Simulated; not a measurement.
# WO3 (P4/nmm): how G0W0 depends on its starting point

How much of the starting functional survives in the G0W0 gap of WO3 (P4/nmm)?

Method: G0W0 on several functionals, plane waves, PAW.

The database entry behind the starting cell lists a temperature of 1200 K, so it need not match the best structure at ambient conditions.

In doubt: masses and optical values from hybrid runs of this build are listed as unsure (steps 3, 4), which bears on the screening that GW takes from such a start.

## Step 1: Set-up

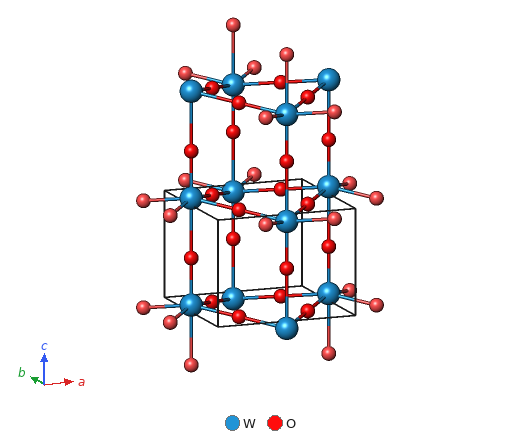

Start, viewed slightly off an axis; tungsten blue, oxygen red. 1×1×2 cells are drawn. Some periodic images of atoms are drawn too.

The cell and positions come from the Crystallography Open Database and are kept as given unless a step says otherwise. Spin-orbit coupling is left out unless a step names it. The default PAW set here is soft_2. Its files were made with PBE.

## Step 2: G0W0 on LDA

G0W0 replaces the xc potential by the self-energy, built once from these orbitals. Only a window of levels is corrected, while the sums run over the empty bands that the input names.

This step: G0W0 on LDA, plane waves, PAW.

input.yaml reads:

```yaml
crystal:
  lattice:
    - [5.3031, 0.0, 0.0]
    - [0.0, 5.3031, 0.0]
    - [0.0, 0.0, 3.9348]
  atoms:
    - { symbol: W, position: [0.5, 0.0, 0.9336] }
    - { symbol: W, position: [0.0, 0.5, 0.0664] }
    - { symbol: O, position: [0.25, 0.75, 0.0] }
    - { symbol: O, position: [0.75, 0.75, 0.0] }
    - { symbol: O, position: [0.75, 0.25, 0.0] }
    - { symbol: O, position: [0.25, 0.25, 0.0] }
    - { symbol: O, position: [0.5, 0.0, 0.494] }
    - { symbol: O, position: [0.0, 0.5, 0.506] }
kpoints:
  mp_grid: { grid: [4, 4, 4] }
hamiltonian:
  xc: lda
scf:
  occupations: { method: fixed }
gw:
  n_empty_bands: 993
  ecut_chi: 250.0
  qp_bands: [v2, c2]
  qp_kpoints: band_edges
  screening: { model: contour_deformation }
```

The run is started by

```sh
$ dft run input.yaml --threads 3 --pin off --max-ram 64512MiB --backend cuda --events-out ev --progress --plain --runs-dir out --devices 1 --max-vram 24GiB  # rebuilt from the run's record
```

Numbers of over 12 decimals in the logs are rounded to 6 here.

Log:

```text
GPUs: using 1 of 1 available (devices: 1).
Engine: dft, x86_64-unknown-linux-gnu
Pseudopotentials: kind: paw
Pseudopotential: W, paw, valence charge 14, recommended cutoff 420 eV (normal), W.paw
Pseudopotential: O, paw, valence charge 6, recommended cutoff 420 eV (normal), O.paw
Functional definition: SPW92
  exchange = slater_x
  correlation = pw_c
device memory: the entry about to start is reckoned to put 1.6 GiB on a device that reports 62.8 GiB free (of which the cap on the GPU budget leaves the run 24.0 GiB)
GPU FFT provider: cuFFT
GPU libraries: cuBLAS 13.8.1, cuFFT 12.4.0, cuSOLVER 12.3.2
Crystal: 8 atoms, lattice volume = 110.658 Å³
Basis set: ecut = 420 eV, 2141 PW (Γ)
Bands: 40, of which v1, the nominal top of the filled ones, is band 32 counted from 1 (31 counted from 0)
Symmetry: 16 space group operations
Space group: P4/nmm (ITA 129), of the structure as read, at distance tolerance 4.8e-5 Å
k-points: 18 of 64
Non-local potential: W, projectors of the file, l = 0: 3, l = 1: 2, l = 2: 2, l = 3: 1
Non-local potential: O, projectors of the file, l = 0: 2, l = 1: 2, l = 2: 1
PAW form: soft (Blöchl's): semilocal exchange-correlation on the pseudo side does not see the compensation charge
PAW frozen core: W, regenerated for the run's functional, and the local potential with it (the file was generated under x = pbe(κ = 0.804, μ = 0.219515), c = pbe(β = 0.066725))
PAW frozen core: O, regenerated for the run's functional, and the local potential with it (the file was generated under x = pbe(κ = 0.804, μ = 0.219515), c = pbe(β = 0.066725))
PAW one-centre angular grid: W, 590 points (default); XC on 64 Gauss nodes
PAW one-centre angular grid: O, 110 points (default); XC on 64 Gauss nodes
Initial density: superposition of atomic densities (neutral atoms: chi_scale 0, normalization atom), corrected by the library's trained network
Initial wavefunctions: pseudopotential atomic-orbital guess
GPU buffer pool allocated for 34992 grid points (all kernels)
GPU transforms: local potential and band sums: pruned to the plane-wave sphere, on 36×36×27
Functional: x = slater, c = lda
SCF iter   1: F=—  HF=-23593.489185 eV  |F-HF|=—  |Δ(HF+E_count)|=         —  Δρ=1.90e-2  dr2=3.90e-1  ethr=1.77e-3  ⟨swp⟩=4.8  Hψ=2593  notcnv=0  defer=98
preconditioner: auto → Resta (q_TF=auto, 2.490 Å⁻¹)  ε∞=5.7  [insulator: Δε(μ)=0.213 eV  Ē_g=11.304 eV  n_scr=30 (ndim 8)  ℏωp=24.5 eV  f_vac=0.199  ε∞_Penn≈5.7]
SCF iter   2: F=—  HF=-23593.414147 eV  |F-HF|=—  |Δ(HF+E_count)|=   7.50e-2  Δρ=7.14e-3  dr2=4.18e-2  ethr=6.09e-4  ⟨swp⟩=2.0  Hψ=1221  notcnv=0  defer=101
SCF iter   3: F=—  HF=-23593.405369 eV  |F-HF|=—  |Δ(HF+E_count)|=   8.78e-3  Δρ=2.26e-3  dr2=3.57e-3  ethr=6.53e-5  ⟨swp⟩=2.0  Hψ=1051  notcnv=0  defer=105
SCF iter   4: F=—  HF=-23593.404563 eV  |F-HF|=—  |Δ(HF+E_count)|=   8.06e-4  Δρ=1.02e-3  dr2=1.08e-3  ethr=5.58e-6  ⟨swp⟩=2.4  Hψ=1188  notcnv=0  defer=105
SCF iter   5: F=—  HF=-23593.404366 eV  |F-HF|=—  |Δ(HF+E_count)|=   1.98e-4  Δρ=2.24e-4  dr2=6.63e-5  ethr=1.69e-6  ⟨swp⟩=2.1  Hψ=1071  notcnv=0  defer=85
SCF iter   6: F=—  HF=-23593.404391 eV  |F-HF|=—  |Δ(HF+E_count)|=   2.52e-5  Δρ=8.48e-5  dr2=1.41e-5  ethr=1.04e-7  ⟨swp⟩=2.9  Hψ=1333  notcnv=0  defer=36
SCF iter   7: F=—  HF=-23593.404394 eV  |F-HF|=—  |Δ(HF+E_count)|=   2.51e-6  Δρ=3.03e-5  dr2=1.65e-6  ethr=2.21e-8  ⟨swp⟩=2.2  Hψ=871  notcnv=0  defer=36
SCF iter   8: F=-23593.404395 eV  HF=-23593.404395 eV  |F-HF|=4.51e-8  |Δ(HF+E_count)|=   1.31e-6  Δρ=5.96e-6  dr2=4.17e-8  ethr=1.56e-10  ⟨swp⟩=9.3  Hψ=2854  notcnv=0
SCF 1 converged in 8 iterations: F = -23593.404395 eV  dr2 = 4.17e-8
  greatest PAW one-centre occupation: 1.000 electrons in one spin orbital (limit 2), on the W atom at site 1 (counted from 0), in its partial waves of l = 0
device memory: the entry about to start is reckoned to put 2.0 GiB on a device that reports 62.5 GiB free (of which the cap on the GPU budget leaves the run 24.0 GiB)
NSCF: frozen V_eff on 18 k-points
the band table was solved once the SCF had ended and its energy, with any forces and stress, was formed, with the checks that follow a solve (2672 applications of the Hamiltonian). They found nothing against the state; the energy, forces and stress were not computed again (output.eigenvalues in the input reference)
device memory: the entry about to start is reckoned to put 5.6 GiB on a device that reports 62.5 GiB free (of which the cap on the GPU budget leaves the run 24.0 GiB)
NSCF: frozen V_eff on 18 k-points
G₀W₀ screening: q 1/18
[... further progress lines ...]
SCF converged after 8 iterations
Free energy (F): -23593.404395 eV
Harris-Foulkes:  -23593.404395 eV  (|F-HF|=4.51e-8)
Internal energy: -23593.404395 eV  (E = F + TS)
E sigma→0 (E₀):  -23593.404395 eV
Fermi energy:    5.828319 eV
--- Per-component energies (eV) ---
  E_band       = -721.004473
  E_kinetic    = 1935.398324
  E_local      = -5477.029125  (includes V_loc(G=0)·N_el)
  E_nonlocal   = 306.880049
  E_hartree    = 2009.563170
  E_xc         = -957.203764
  E_vxc        = -1026.755866  (∫ρ·V_xc dr)
  E_paw        = -17500.461813  (= ΣΔE_a)
  E_vpaw       = -478.638559  (= ΣTr[D̂ρ^β])
  E_aug_tail   = 0.015078  (compensation charges beyond the density's cutoff)
  E_ewald      = -3911.714148
  E_core_change = 1.147835  (= ΣΔE_core)
  E_smearing   = -0.000000  (= −TS)
  E_closure    = 0.000000  (closes the sum)
  Σ components = -23593.404395   (vs F -23593.404395, Δ=0.00e0)
--- Band table (eV; the first three rows and the last of 18) ---
  k-point 0: bands = [... 28 lower, 4.5814, 4.6645, 4.6645, 5.8208, 6.3448, 7.3671, 7.3671, 10.7594, ... 4 higher]
  k-point 1: bands = [... 28 lower, 4.6465, 4.8331, 4.8331, 5.8251, 6.3518, 8.5945, 8.5945, 11.0510, ... 4 higher]
  k-point 2: bands = [... 28 lower, 4.6568, 5.4699, 5.4699, 5.8283, 6.3579, 9.7023, 9.7023, 11.2276, ... 4 higher]
  k-point 17: bands = [... 28 lower, 3.9565, 3.9565, 5.4428, 5.4428, 9.7279, 9.7279, 9.8790, 9.8790, ... 4 higher]
--- G₀W₀: contour deformation, 8 samples at zero and on the imaginary axis and 1 off it, 64 q-points, 993 empty bands' worth ---
  eigenvalues of the whole cell's RPA ε∞ on this k-mesh (on a slab, of 1 + 4πα/V) = 4.6449, 9.2249, 9.2249; static W/v taken at q = 0 is 0.140444
  bands read: the sum over 1025 bands ends inside a degenerate multiplet in 10 slots, whose members it reads at an even weight; the widest, k=2: bands 1025 to 1026 (counted from 1) at 1/2 each
  gw.qp_kpoints: band_edges: 11 of 18 stored k-points solved, in 1 pass; an edge of the gap read off the rows below is read off those points alone
    valence top: of the k-points left out ik 10 came nearest to being solved in a further pass, in band 32 (counted from 1, as in the quasiparticle table): it holds the edge there only if its correction is more favourable than any solved in that band by at least 0.652 eV; those differ by 0.084 eV
    conduction bottom: of the k-points left out ik 12 came nearest to being solved in a further pass, in band 33 (counted from 1, as in the quasiparticle table): it holds the edge there only if its correction is more favourable than any solved in that band by at least 1.661 eV; those differ by 0.199 eV
    ik  band        ε_KS         Σx   Σc(E_QP)       V_xc       Z   E_QP_lin       E_QP  E_QP is
     0    31      4.6645   -25.8222     4.1831   -21.2424  0.6861     4.2616     4.2679  root
     0    32      5.8208   -26.3442     4.3285   -21.6371  0.6903     5.4379     5.4422  root
     0    33      6.3448   -15.5032    -4.3209   -20.5007  0.7713     7.0316     7.0213  root
     0    34      7.3671   -15.5329    -4.2426   -20.5665  0.7606     8.1737     8.1580  root
     1    31      4.8331   -25.5409     4.3534   -20.7294  0.6867     4.3676     4.3750  root
     1    32      5.8251   -26.3592     4.3344   -21.6459  0.6903     5.4419     5.4463  root
     1    33      6.3518   -15.4867    -4.3292   -20.4930  0.7712     7.0392     7.0289  root
     1    34      8.5945   -16.5338    -4.4483   -21.7934  0.7401     9.4250     9.4057  root
     2    31      5.4699   -26.2379     4.2717   -21.5132  0.6947     5.0105     5.0169  root
     2    32      5.8283   -26.3729     4.3380   -21.6570  0.6902     5.4462     5.4505  root
     2    33      6.3579   -15.4639    -4.3361   -20.4773  0.7712     7.0455     7.0351  root
     2    34      9.7023   -17.2309    -4.9010   -22.9813  0.7175    10.5784    10.5516  root
     3    31      4.6474   -25.3867     4.3328   -20.6730  0.6759     4.2605     4.2666  root
     3    32      5.5433   -26.0667     4.3497   -21.3324  0.6876     5.1537     5.1586  root
     3    33      7.5556   -16.4889    -4.0835   -21.2247  0.7471     8.2186     8.2078  root
     3    34      7.8807   -15.9378    -4.2751   -20.9954  0.7529     8.6794     8.6632  root
     4    31      4.8597   -25.5771     4.3441   -20.7918  0.6856     4.4116     4.4185  root
     4    32      5.5502   -26.0945     4.3616   -21.3480  0.6875     5.1604     5.1653  root
     4    33      7.5500   -16.4296    -4.1005   -21.1840  0.7475     8.2146     8.2038  root
     4    34      8.8439   -16.2728    -4.6225   -21.7096  0.7389     9.6793     9.6582  root
     5    31      5.3993   -26.1778     4.2884   -21.4355  0.6941     4.9389     4.9455  root
     5    32      5.5511   -26.1026     4.3730   -21.3442  0.6873     5.1608     5.1657  root
     5    33      7.5522   -16.4094    -4.1063   -21.1695  0.7475     8.2167     8.2059  root
     5    34      9.8410   -16.9260    -5.0474   -22.8188  0.7171    10.7132    10.6863  root
[...]
15    31      4.3535   -26.0685     4.3930   -21.2175  0.6897     3.8876     3.8955  root
    15    32      4.3535   -26.0685     4.3930   -21.2175  0.6897     3.8876     3.8955  root
    15    33      7.5159   -15.7079    -4.2622   -20.7682  0.7573     8.3303     8.3139  root
    15    34      7.5159   -15.7079    -4.2622   -20.7682  0.7573     8.3303     8.3139  root
    17    31      5.4428   -26.2231     4.2954   -21.4671  0.6945     4.9755     4.9822  root
    17    32      5.4428   -26.2231     4.2954   -21.4671  0.6945     4.9755     4.9822  root
    17    33      9.7279   -17.1731    -4.9329   -22.9577  0.7174    10.6068    10.5795  root
    17    34      9.7279   -17.1731    -4.9329   -22.9577  0.7174    10.6068    10.5795  root
```

Run time: 86 s. Hardware: 1 × NVIDIA H100 80GB HBM3 (shared by 3 runs) with 3 threads of AMD EPYC 7R13 (Zen 3), shared host; peak memory 4.7 GiB.

In the SCF lines HF is the Harris–Foulkes energy and dr2 the Hartree energy of the density residual, in eV; the loop may stop once dr2 is under the threshold and the program's other checks hold. Hψ counts applications of the Hamiltonian.

This step gave:

```yaml
bands_summed: 1025
rpa_eps_infinity_on_this_mesh_eigenvalues: 4.645, 9.225, 9.225
plane_waves_in_the_screening_matrix: 979
q_points_in_the_mesh: 64
g0w0_gap_on_the_mesh: 1.571 eV
k_of_the_valence_top: 0, 0, -0.5
k_of_the_conduction_bottom: 0, 0, 0
starting_gap_on_the_mesh: 0.5165 eV
z_at_the_valence_top: 0.6902
z_at_the_conduction_bottom: 0.7713
least_direct_g0w0_gap_on_the_computed_points: 1.579 eV
```

The gap on the mesh goes from 0.52 eV to 1.57 eV, a correction of +1.05 eV. Between the two edge states, bare exchange in place of the xc potential would open the gap by 9.71 eV, and correlation takes back 8.66 eV.

## Step 3: G0W0 on HSE06

The same correction from a different start measures what one shot leaves open.

This step: G0W0 on HSE06, plane waves, PAW.

input.yaml, as its differences from that of step 2:

```diff
@@ -17,3 +17,3 @@
 hamiltonian:
-  xc: lda
+  xc: hse06
 scf:
```

Log:

```text
GPUs: using 1 of 1 available (devices: 1).
[...]
davidson cushion auto → on  (no smearing: the cushion is to keep the highest requested band from converging to the state above it; pin scf.eigensolver.cushion to override)
[...]
GPU FFT provider: cuFFT
GPU libraries: cuBLAS 13.8.1, cuFFT 12.4.0, cuSOLVER 12.3.2
Crystal: 8 atoms, lattice volume = 110.658 Å³
Basis set: ecut = 420 eV, 2141 PW (Γ)
Bands: 40, of which v1, the nominal top of the filled ones, is band 32 counted from 1 (31 counted from 0)
[... 1 set-up line as in the run before ...]
[...]
k-points: 18 of 64
[...]
GPU buffer pool allocated for 34992 grid points (all kernels)
[...]
SCF iter   1: F=—  HF=-24176.694893 eV  |F-HF|=—  |Δ(HF+E_count)|=         —  Δρ=5.78e-3  dr2=4.21e-2  ethr=1.77e-3  ⟨swp⟩=6.3  Hψ=3182  notcnv=0
[...]
SCF iter   5: F=-24176.689421 eV  HF=-24176.689423 eV  |F-HF|=2.15e-6  |Δ(HF+E_count)|=   7.88e-5  Δρ=2.10e-4  dr2=2.77e-5  ethr=8.88e-7  ⟨swp⟩=3.0  Hψ=1695  notcnv=0
SCF 1 stopped early in 5 iterations: F = -24176.689421 eV  dr2 = 2.77e-5
[...]
GPU FFT provider: cuFFT
GPU libraries: cuBLAS 13.8.1, cuFFT 12.4.0, cuSOLVER 12.3.2
[...]
GPU buffer pool allocated for 34992 grid points (all kernels)
[...]
Free energy (F): -24176.465120 eV
Frozen-core exchange: fock
[...]
Internal energy: -24176.465120 eV  (E = F + TS)
E sigma→0 (E₀):  -24176.465120 eV
Fermi energy:    5.151105 eV
[...]
--- Band table (eV; the first three rows and the last of 18) ---
  k-point 0: bands = [... 28 lower, 3.7972, 3.9482, 3.9482, 5.1437, 6.8996, 7.9728, 7.9728, 11.4603]
  k-point 1: bands = [... 28 lower, 3.9023, 4.0880, 4.0880, 5.1477, 6.9087, 9.2508, 9.2508, 11.9831]
  k-point 2: bands = [... 28 lower, 3.9322, 4.7444, 4.7444, 5.1511, 6.9169, 10.4538, 10.4538, 12.0945]
  k-point 17: bands = [... 28 lower, 3.1302, 3.1302, 4.7092, 4.7092, 10.4862, 10.4862, 10.6933, 10.6933]
  guard bands above this table: 4 of the run's 40 bands. The solve was not asked for them (output.publish_guard_bands: true or output.eigenvalues: true publishes all)
[...]
0    31      3.9482   -25.9844     3.8310   -22.1796  0.7423     3.9743     3.9743  root
     0    32      5.1437   -26.5001     3.9833   -22.6067  0.7415     5.2335     5.2337  root
     0    33      6.8996   -15.0218    -4.2348   -19.4717  0.8104     7.1152     7.1148  root
     0    34      7.9728   -15.1490    -4.0987   -19.6127  0.8027     8.3392     8.3379  root
     1    31      4.0880   -25.6858     3.9119   -21.7744  0.7400     4.0885     4.0885  root
     1    32      5.1477   -26.5114     3.9861   -22.6156  0.7415     5.2378     5.2380  root
     1    33      6.9087   -15.0102    -4.2417   -19.4664  0.8103     7.1236     7.1232  root
     1    34      9.2508   -16.1052    -4.2506   -20.7652  0.7873     9.6623     9.6602  root
[...]
17    31      4.7092   -26.3371     3.9061   -22.4382  0.7447     4.7165     4.7165  root
    17    32      4.7092   -26.3371     3.9061   -22.4382  0.7447     4.7165     4.7165  root
    17    33     10.4862   -16.8339    -4.5987   -21.8654  0.7695    10.9220    10.9190  root
    17    34     10.4862   -16.8339    -4.5987   -21.8654  0.7695    10.9220    10.9190  root
```

The job ended after 4.4 min (1 × NVIDIA H100 80GB HBM3 (shared by 3 runs) with 3 threads; peak memory 4.8 GiB).

Numbers from this step:

- bands summed: 1025
- RPA ε∞ on this mesh (eigenvalues): 3.665, 5.299, 5.299
- plane waves in the screening matrix: 979
- q-points in the mesh: 64
- G0W0 gap on the mesh: 1.872 eV
- k of the valence top: 0, 0, -0.5
- k of the conduction bottom: 0, 0, 0
- starting gap on the mesh: 1.749 eV
- Z at the valence top: 0.7415
- Z at the conduction bottom: 0.8104
- least direct G0W0 gap on the computed points: 1.881 eV

Against the run with 4×4×4 mesh, 993 empty bands, screening to 250 eV on LDA, the gap moves by +0.30 eV, while the start moved by +1.23 eV.

## Step 4: G0W0 on PBE0

This step: G0W0 on PBE0, plane waves, PAW.

input.yaml, as its differences from that of step 3:

```diff
@@ -17,3 +17,3 @@
 hamiltonian:
-  xc: hse06
+  xc: pbe0
 scf:
```

Log:

```text
GPUs: using 1 of 1 available (devices: 1).
[...]
GPU FFT provider: cuFFT
GPU libraries: cuBLAS 13.8.1, cuFFT 12.4.0, cuSOLVER 12.3.2
Crystal: 8 atoms, lattice volume = 110.658 Å³
Basis set: ecut = 420 eV, 2141 PW (Γ)
Bands: 40, of which v1, the nominal top of the filled ones, is band 32 counted from 1 (31 counted from 0)
[... 1 set-up line as in the run before ...]
[...]
k-points: 18 of 64
[...]
1    33      7.2440   -14.9747    -4.1534   -19.0865  0.8232     7.2025     7.2024  root
     1    34      9.6243   -16.0742    -4.1378   -20.3532  0.8023     9.7656     9.7653  root
[...]
17    31      4.3165   -26.3446     3.7540   -22.8458  0.7611     4.5709     4.5717  root
    17    32      4.3165   -26.3446     3.7540   -22.8458  0.7611     4.5709     4.5717  root
    17    33     10.8754   -16.8142    -4.4573   -21.4441  0.7867    11.0484    11.0480  root
    17    34     10.8754   -16.8142    -4.4573   -21.4441  0.7867    11.0484    11.0480  root
[key lines of the parts left out:]
Free energy (F): -24172.032163 eV
Fermi energy:    4.757122 eV
```

Elapsed: 4 min, on 1 × NVIDIA H100 80GB HBM3 (shared by 3 runs) with 3 threads; peak memory 4.8 GiB.

Numbers from this step:

| Item | Value |
| --- | --- |
| bands summed | 1025 |
| RPA ε∞ on this mesh (eigenvalues) | 3.463, 4.735, 4.735 |
| plane waves in the screening matrix | 979 |
| G0W0 gap on the mesh | 2.092 eV |
| k of the valence top | 0, 0, -0.5 |
| k of the conduction bottom | 0, 0, 0 |
| starting gap on the mesh | 2.477 eV |
| least direct G0W0 gap on the computed points | 2.101 eV |

Against the run with 4×4×4 mesh, 993 empty bands, screening to 250 eV on HSE06, the gap moves by +0.22 eV, while the start moved by +0.73 eV.

## Step 5: The starts together

All on the 4×4×4 mesh with 993 empty bands and screening to 250 eV. Times are wall times on 1 × NVIDIA H100 80GB HBM3 (shared by 3 runs) with 3 threads of AMD EPYC 7R13 (Zen 3), shared host, good to a factor of about two.

```tsv
start	starting gap (eV)	shift (eV)	G0W0 gap (eV)	RPA ε∞ (harmonic mean)	Z (valence, conduction)	time
LDA	0.52	+1.05	1.57	6.94	0.69, 0.77	86 s
HSE06	1.75	+0.12	1.87	4.61	0.74, 0.81	4.4 min
PBE0	2.48	−0.39	2.09	4.22	0.76, 0.82	4 min
```

The parts of the quasiparticle energy at the two band edges (eV; QP = start + Σx + Σc − Vxc):

```tsv
run	edge	start	Σx	Σc	Vxc	Z	QP
LDA	valence top	5.83	-26.37	4.34	-21.66	0.69	5.45
LDA	conduction bottom	6.34	-15.50	-4.32	-20.50	0.77	7.02
HSE06	valence top	5.15	-26.52	3.99	-22.63	0.74	5.24
HSE06	conduction bottom	6.90	-15.02	-4.23	-19.47	0.81	7.11
PBE0	valence top	4.76	-26.53	3.84	-23.04	0.76	5.10
PBE0	conduction bottom	7.23	-14.99	-4.15	-19.09	0.82	7.19
```

For a hybrid start, Vxc holds its share of exact exchange.

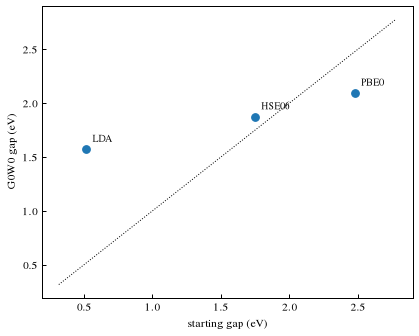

G0W0 gap against starting gap; on the dotted line the correction would vanish.

## Step 6: What came out

```
G0W0@LDA     : 1.57 eV (start 0.52 eV)
G0W0@HSE06   : 1.87 eV (start 1.75 eV)
G0W0@PBE0    : 2.09 eV (start 2.48 eV)
known limits : not at the basis limit; no spin-orbit coupling; coarse k mesh
```

**Reading.** The starting gaps span 1.96 eV and the G0W0 gaps 0.52 eV. Between LDA and PBE0, 0.52 eV of the 1.96 eV survives, 27 %. PBE0 screens less than LDA (ε∞ 4.22 against 6.94). Of the 0.52 eV by which its G0W0 gap is higher, the correlation part gives +0.67 eV, and exchange with the one-particle terms, which follow the orbitals, −0.15 eV. On PBE0 the correction is negative: that start lies above its own G0W0 value. The smallest correction, +0.12 eV, is on HSE06, the start nearest to reproducing itself. Bands and cutoff are finite, so the gap is not at the basis limit. The miss can reach some tenths of an eV and take either sign; the mesh is an error of its own. The 4×4×4 mesh is coarse for this cell (its supercell is 16 Å along the shortest edge). The RPA ε∞ on it, from the LDA start, is 4.64 and 9.22; such meshes misread the long-range screening, most where the gap is narrow. The program warns that the mesh is coarse for exact exchange, which bears on the hybrid start's gap. The many-body steps are scalar-relativistic: spin-orbit coupling is not in them.

[Paths, hosts, dates, memory and timing lines, banners, echoed tables and standing remarks are left out of the program output.]

[Logs are printed without paths, hosts, clocks, repeated set-up lines and the standing remarks that a program may print on its own settings, such as how far it seeks lower states.]

[Runs of the session that timed out or met a known fault of the program may be left out.]

[Cells called generated may have been cut or substituted from an entry of the Crystallography Open Database or the Materials Project.]

[Hosts, paths, dates, database ids (printed as entryN), source tags and the programs' standing remarks are cut or masked in the printed files.]
